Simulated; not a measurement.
The Im ε against photon energy computed for RbZnCl3 (model structure), space group Pm-3m.

Method: DFT, PBE, plane waves, norm-conserving files, scalar-relativistic, independent-particle optical response without local fields. Settings: response mesh 6×6×6, line width 0.15 eV, cutoff 1142.88 eV, fixed occupations, geometry relaxed. Excitons and phonon-assisted transitions are missing, and so are local fields; PBE gaps are as a rule too small, which pulls the onset down and ε∞ up.

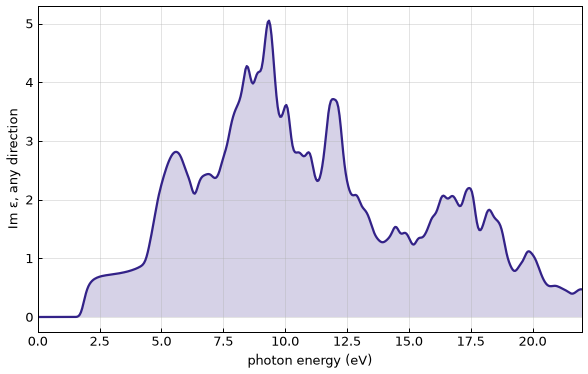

Im ε, any direction against photon energy.

Q: Read off the main features.

Distinct peaks of the Im ε, any direction stand at 5.60, 9.35, 11.95 and 17.45 eV; the one at 9.35 eV is strongest. It passes 3 % of its top at 1.85 eV. Light drives vertical transitions, so the absorption sets in only above the least direct gap, 1.81 eV, apart from the broadening.

The run (SCF and optical response, PBE, RbZnCl3, 5 atoms, k-mesh 5×5×5, cutoff 1142.9 eV, dense mesh 6×6×6) took 38 s on 4 threads of Intel Xeon Platinum 8488C (Sapphire Rapids), shared host.

[Hosts, paths, dates, database ids (printed as entryN), source tags and the programs' standing remarks are cut or masked in the printed files.]
